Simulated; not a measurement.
Run report: SrGaSnH, phonon calculation (part 1 of 2)

System: SrGaSnH (P3m1, 4 atoms in the cell).
Method: DFT, PBEsol, PAW with the program's default frozen-core files, scalar-relativistic; harmonic phonons by finite displacements, no spin polarisation.

The structure derives from an entry of the Crystallography Open Database. It belongs to a series of runs on one base structure; here: volume scaled by 0.970, PAW files.

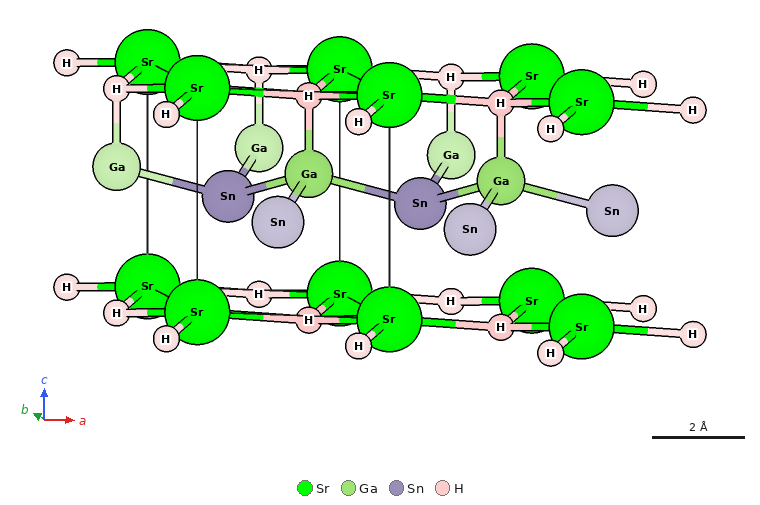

**Figure 1.** The input geometry (ball-and-stick view of the cell of the calculation, repeated 2 × 1 × 1, seen slightly off an axis; neighbours outside the cell are drawn fainter). An atom can appear more than once, as a periodic image. Near neighbours in the periodic cell (some may lie outside the picture): Sr has 3 H at 2.54 Å; Ga has 1 H at 1.73 Å and 3 Sn at 2.64 Å; Sn has 3 Ga at 2.64 Å; H has 1 Ga at 1.73 Å and 3 Sr at 2.54 Å.

Input file:
```yaml
crystal:
  lattice:
    - [4.37844651731, 0.0, 0.0]
    - [-2.18922325865, 3.7918459131, 0.0]
    - [0.0, 0.0, 4.96968619046]
  atoms:
    - { symbol: Sr, position: [0.0, 0.0, -0.002194451253] }
    - { symbol: Ga, position: [0.666666666667, 0.333333333333, 0.597872174945] }
    - { symbol: Sn, position: [0.333333333333, 0.666666666667, 0.448212697663] }
    - { symbol: H, position: [0.666666666667, 0.333333333333, 0.945409578646] }
kpoints:
  mp_grid: { grid: [6, 6, 4] }
scf:
  occupations: { method: fixed }
hamiltonian:
  xc: pbesol
  pseudopotentials: { kind: paw }
phonons:
  supercell: [1, 1, 1]
```

Run as:
```bash
dft run input.yaml --threads 1 --pin off --max-ram 3072MiB --backend cpu --events-out ev --progress --plain --runs-dir out
```

Log:
```
Engine: dft, aarch64-unknown-linux-gnu
Pseudopotentials: kind: paw
Pseudopotential: Sr, paw, valence charge 10, recommended cutoff 420 eV (normal), Sr.paw
Pseudopotential: Ga, paw, valence charge 13, recommended cutoff 420 eV (normal), Ga.paw
Pseudopotential: Sn, paw, valence charge 14, recommended cutoff 420 eV (normal), Sn.paw
Pseudopotential: H, paw, valence charge 1, recommended cutoff 420 eV (normal), H.paw
Functional definition: PBEsol
  exchange = pbesol_x
  correlation = pbesol_c
Crystal: 4 atoms, lattice volume = 82.509 Å³
Basis set: ecut = 420 eV, 1607 PW (Γ), exchange–correlation on 60×60×72 points (8 copies of the dense FFT grid, shifted against one another)
Bands: 23, of which v1, the nominal top of the filled ones, is band 19 counted from 1 (18 counted from 0)
Symmetry: 6 space group operations
k-points: 24 of 144 (time reversal used)
Non-local potential: Sr, projectors of the file, l = 0: 3, l = 1: 2, l = 2: 2
Non-local potential: Ga, projectors of the file, l = 0: 2, l = 1: 2, l = 2: 3, l = 3: 1
Non-local potential: Sn, projectors of the file, l = 0: 2, l = 1: 2, l = 2: 2, l = 3: 2
Non-local potential: H, projectors of the file, l = 0: 2, l = 1: 1
PAW form: soft (Blöchl's): semilocal exchange-correlation on the pseudo side does not see the compensation charge
PAW frozen core: Sr, regenerated for the run's functional, and the local potential with it (the file was generated under x = pbe(κ = 0.804, μ = 0.2195149727645171), c = pbe(β = 0.06672455060314922))
PAW frozen core: Ga, regenerated for the run's functional, and the local potential with it (the file was generated under x = pbe(κ = 0.804, μ = 0.2195149727645171), c = pbe(β = 0.06672455060314922))
PAW frozen core: Sn, regenerated for the run's functional, and the local potential with it (the file was generated under x = pbe(κ = 0.804, μ = 0.2195149727645171), c = pbe(β = 0.06672455060314922))
PAW one-centre angular grid: Sr, 110 points (default); XC on 64 Gauss nodes
PAW one-centre angular grid: Ga, 590 points (default); XC on 64 Gauss nodes
PAW one-centre angular grid: Sn, 590 points (default); XC on 64 Gauss nodes
PAW one-centre angular grid: H, 110 points (default); XC on 64 Gauss nodes
Initial density: superposition of atomic densities (neutral atoms: chi_scale 0, normalization atom), corrected by the library's trained network
Initial wavefunctions: pseudopotential atomic-orbital guess
Functional: x = pbesol(κ = 0.804, μ = 0.12345679012345678), c = pbesol(β = 0.046)
SCF iter   1: F=—  HF=-13202.806011 eV  |F-HF|=—  |Δ(HF+E_count)|=         —  Δρ=4.26e-3  dr2=1.41e-2  ethr=1.77e-3  ⟨swp⟩=5.5  Hψ=2400  notcnv=0  defer=34
preconditioner: auto → Resta (q_TF=auto, 2.398 Å⁻¹)  ε∞=3.1  [insulator: Δε(μ)=0.465 eV  Ē_g=16.738 eV  n_scr=20 (ndim 8)  ℏωp=24.5 eV  f_vac=0.000  ε∞_Penn≈3.1]
SCF iter   2: F=—  HF=-13202.801837 eV  |F-HF|=—  |Δ(HF+E_count)|=   4.17e-3  Δρ=2.06e-3  dr2=3.55e-3  ethr=3.72e-5  ⟨swp⟩=2.3  Hψ=1129  notcnv=0  defer=45
SCF iter   3: F=—  HF=-13202.801032 eV  |F-HF|=—  |Δ(HF+E_count)|=   8.05e-4  Δρ=4.18e-4  dr2=1.75e-4  ethr=9.35e-6  ⟨swp⟩=2.9  Hψ=1071  notcnv=0  defer=45
SCF iter   4: F=—  HF=-13202.800959 eV  |F-HF|=—  |Δ(HF+E_count)|=   7.35e-5  Δρ=1.50e-4  dr2=2.65e-5  ethr=4.61e-7  ⟨swp⟩=2.0  Hψ=992  notcnv=0  defer=44
SCF iter   5: F=—  HF=-13202.800978 eV  |F-HF|=—  |Δ(HF+E_count)|=   1.96e-5  Δρ=4.66e-5  dr2=2.12e-6  ethr=6.97e-8  ⟨swp⟩=2.0  Hψ=832  notcnv=0  defer=16
SCF iter   6: F=—  HF=-13202.800976 eV  |F-HF|=—  |Δ(HF+E_count)|=   2.15e-6  Δρ=3.49e-5  dr2=6.18e-7  ethr=5.58e-9  ⟨swp⟩=2.0  Hψ=792  notcnv=0  defer=6
SCF iter   7: F=—  HF=-13202.800976 eV  |F-HF|=—  |Δ(HF+E_count)|=   3.32e-7  Δρ=9.75e-6  dr2=6.03e-8  ethr=1.63e-9  ⟨swp⟩=2.0  Hψ=762  notcnv=0  defer=6
SCF iter   8: F=—  HF=-13202.800976 eV  |F-HF|=—  |Δ(HF+E_count)|=   1.08e-9  Δρ=1.97e-6  dr2=2.83e-9  ethr=1.59e-10  ⟨swp⟩=2.0  Hψ=768  notcnv=0  defer=6
SCF iter   9: F=-13202.800976 eV  HF=-13202.800976 eV  |F-HF|=1.46e-11  |Δ(HF+E_count)|=  6.48e-10  Δρ=2.78e-7  dr2=5.97e-11  ethr=1.00e-12  ⟨swp⟩=8.2  Hψ=3914  notcnv=0
SCF 1 converged in 9 iterations: F = -13202.800976 eV  dr2 = 5.97e-11
  greatest PAW one-centre occupation: 0.994 electrons in one spin orbital (limit 2), on the Ga atom at site 1 (counted from 0), in its partial waves of l = 2
Symmetry: 2 space group operations
k-points: 47 of 144 (time reversal used)
Initial density: handed on by an earlier stage of this run
Initial wavefunctions: those handed on with the density
iter 1 solved again at ethr=3.36e-8 eV; its pass at ethr=3.10e-3 eV (dr2=1.28e-5 eV) is discarded
SCF iter   1: F=—  HF=-13202.800968 eV  |F-HF|=—  |Δ(HF+E_count)|=         —  Δρ=8.39e-5  dr2=1.29e-5  ethr=3.36e-8  ⟨swp⟩=3.0  Hψ=5653  notcnv=0  defer=92
preconditioner: auto → Resta (q_TF=auto, 2.398 Å⁻¹)  ε∞=3.1  [insulator: Δε(μ)=0.442 eV  Ē_g=16.774 eV  n_scr=20 (ndim 8)  ℏωp=24.5 eV  f_vac=0.000  ε∞_Penn≈3.1]
SCF iter   2: F=—  HF=-13202.800968 eV  |F-HF|=—  |Δ(HF+E_count)|=   2.93e-7  Δρ=4.09e-5  dr2=2.25e-6  ethr=3.36e-8  ⟨swp⟩=2.2  Hψ=1557  notcnv=0  defer=82
SCF iter   3: F=—  HF=-13202.800965 eV  |F-HF|=—  |Δ(HF+E_count)|=   2.57e-6  Δρ=9.40e-6  dr2=7.16e-8  ethr=5.93e-9  ⟨swp⟩=2.0  Hψ=1691  notcnv=0  defer=44
SCF iter   4: F=—  HF=-13202.800965 eV  |F-HF|=—  |Δ(HF+E_count)|=   1.44e-8  Δρ=3.71e-6  dr2=9.69e-9  ethr=1.88e-10  ⟨swp⟩=2.0  Hψ=1820  notcnv=0  defer=44
SCF iter   5: F=—  HF=-13202.800965 eV  |F-HF|=—  |Δ(HF+E_count)|=   5.74e-9  Δρ=1.28e-6  dr2=9.12e-10  ethr=2.55e-11  ⟨swp⟩=2.0  Hψ=1550  notcnv=0  defer=44
SCF iter   6: F=—  HF=-13202.800965 eV  |F-HF|=—  |Δ(HF+E_count)|=  7.28e-12  Δρ=4.56e-7  dr2=9.68e-11  ethr=2.40e-12  ⟨swp⟩=2.6  Hψ=1918  notcnv=0  defer=44
SCF iter   7: F=-13202.800965 eV  HF=-13202.800965 eV  |F-HF|=3.64e-12  |Δ(HF+E_count)|=  5.82e-11  Δρ=6.18e-8  dr2=2.61e-12  ethr=1.00e-12  ⟨swp⟩=6.0  Hψ=5802  notcnv=0
SCF 2 converged in 7 iterations: F = -13202.800965 eV  dr2 = 2.61e-12
iter 1 solved again at ethr=3.74e-12 eV; its pass at ethr=3.10e-3 eV (dr2=1.42e-9 eV) is discarded
SCF iter   1: F=—  HF=-13202.800960 eV  |F-HF|=—  |Δ(HF+E_count)|=         —  Δρ=7.34e-7  dr2=3.19e-10  ethr=3.74e-12  ⟨swp⟩=3.5  Hψ=5851  notcnv=0  defer=47
preconditioner: auto → Resta (q_TF=auto, 2.398 Å⁻¹)  ε∞=3.1  [insulator: Δε(μ)=0.441 eV  Ē_g=16.775 eV  n_scr=20 (ndim 8)  ℏωp=24.5 eV  f_vac=0.000  ε∞_Penn≈3.1]
SCF iter   2: F=—  HF=-13202.800965 eV  |F-HF|=—  |Δ(HF+E_count)|=   4.88e-6  Δρ=3.65e-7  dr2=8.91e-11  ethr=1.00e-12  ⟨swp⟩=2.0  Hψ=1974  notcnv=0  defer=47
SCF iter   3: F=—  HF=-13202.800965 eV  |F-HF|=—  |Δ(HF+E_count)|=  1.82e-11  Δρ=1.22e-7  dr2=1.20e-11  ethr=1.00e-12  ⟨swp⟩=1.0  Hψ=1081  notcnv=0  defer=47
SCF iter   4: F=-13202.800965 eV  HF=-13202.800965 eV  |F-HF|=1.82e-12  |Δ(HF+E_count)|=  3.64e-12  Δρ=4.66e-8  dr2=1.59e-12  ethr=1.00e-12  ⟨swp⟩=6.0  Hψ=5082  notcnv=0
SCF 3 converged in 4 iterations: F = -13202.800965 eV  dr2 = 1.59e-12
iter 1 solved again at ethr=6.75e-9 eV; its pass at ethr=3.10e-3 eV (dr2=2.57e-6 eV) is discarded
SCF iter   1: F=—  HF=-13202.800949 eV  |F-HF|=—  |Δ(HF+E_count)|=         —  Δρ=9.49e-5  dr2=5.36e-6  ethr=6.75e-9  ⟨swp⟩=3.0  Hψ=5823  notcnv=0  defer=86
preconditioner: auto → Resta (q_TF=auto, 2.398 Å⁻¹)  ε∞=3.1  [insulator: Δε(μ)=0.440 eV  Ē_g=16.775 eV  n_scr=20 (ndim 8)  ℏωp=24.5 eV  f_vac=0.000  ε∞_Penn≈3.1]
SCF iter   2: F=—  HF=-13202.800952 eV  |F-HF|=—  |Δ(HF+E_count)|=   3.78e-6  Δρ=5.04e-5  dr2=1.40e-6  ethr=6.75e-9  ⟨swp⟩=2.0  Hψ=1575  notcnv=0  defer=86
SCF iter   3: F=—  HF=-13202.800952 eV  |F-HF|=—  |Δ(HF+E_count)|=   3.12e-7  Δρ=5.93e-6  dr2=2.88e-8  ethr=3.69e-9  ⟨swp⟩=2.1  Hψ=1933  notcnv=0  defer=86
SCF iter   4: F=—  HF=-13202.800952 eV  |F-HF|=—  |Δ(HF+E_count)|=   2.84e-9  Δρ=2.05e-6  dr2=3.03e-9  ethr=7.58e-11  ⟨swp⟩=2.0  Hψ=1892  notcnv=0  defer=86
SCF iter   5: F=—  HF=-13202.800952 eV  |F-HF|=—  |Δ(HF+E_count)|=  9.50e-10  Δρ=9.35e-7  dr2=5.57e-10  ethr=7.98e-12  ⟨swp⟩=2.0  Hψ=1551  notcnv=0  defer=86
SCF iter   6: F=—  HF=-13202.800952 eV  |F-HF|=—  |Δ(HF+E_count)|=  3.40e-10  Δρ=2.50e-7  dr2=4.21e-11  ethr=1.46e-12  ⟨swp⟩=2.0  Hψ=1551  notcnv=0  defer=86
SCF iter   7: F=-13202.800952 eV  HF=-13202.800952 eV  |F-HF|=1.82e-12  |Δ(HF+E_count)|=  1.64e-11  Δρ=4.23e-8  dr2=1.50e-12  ethr=1.00e-12  ⟨swp⟩=6.9  Hψ=5501  notcnv=0
SCF 4 converged in 7 iterations: F = -13202.800952 eV  dr2 = 1.50e-12
iter 1 solved again at ethr=1.71e-12 eV; its pass at ethr=3.10e-3 eV (dr2=6.49e-10 eV) is discarded
SCF iter   1: F=—  HF=-13202.800947 eV  |F-HF|=—  |Δ(HF+E_count)|=         —  Δρ=1.04e-6  dr2=4.29e-10  ethr=1.71e-12  ⟨swp⟩=3.0  Hψ=5776  notcnv=0  defer=47
preconditioner: auto → Resta (q_TF=auto, 2.398 Å⁻¹)  ε∞=3.1  [insulator: Δε(μ)=0.434 eV  Ē_g=16.774 eV  n_scr=20 (ndim 8)  ℏωp=24.5 eV  f_vac=0.000  ε∞_Penn≈3.1]
SCF iter   2: F=—  HF=-13202.800952 eV  |F-HF|=—  |Δ(HF+E_count)|=   4.91e-6  Δρ=5.34e-7  dr2=1.32e-10  ethr=1.13e-12  ⟨swp⟩=2.0  Hψ=1974  notcnv=0  defer=47
SCF iter   3: F=—  HF=-13202.800952 eV  |F-HF|=—  |Δ(HF+E_count)|=  3.27e-11  Δρ=1.33e-7  dr2=1.31e-11  ethr=1.00e-12  ⟨swp⟩=1.0  Hψ=1082  notcnv=0  defer=47
SCF iter   4: F=-13202.800952 eV  HF=-13202.800952 eV  |F-HF|=3.64e-12  |Δ(HF+E_count)|=  3.64e-12  Δρ=5.11e-8  dr2=1.60e-12  ethr=1.00e-12  ⟨swp⟩=6.2  Hψ=4974  notcnv=0
SCF 5 converged in 4 iterations: F = -13202.800952 eV  dr2 = 1.60e-12
iter 1 solved again at ethr=4.30e-8 eV; its pass at ethr=3.10e-3 eV (dr2=1.63e-5 eV) is discarded
```

Timing: the PBEsol phonon run behind this needed 74 s (wall time) on one thread of Arm Neoverse V1, with a peak memory of 0.38 GiB. The host was shared, so the time is rough. The program was a development build.
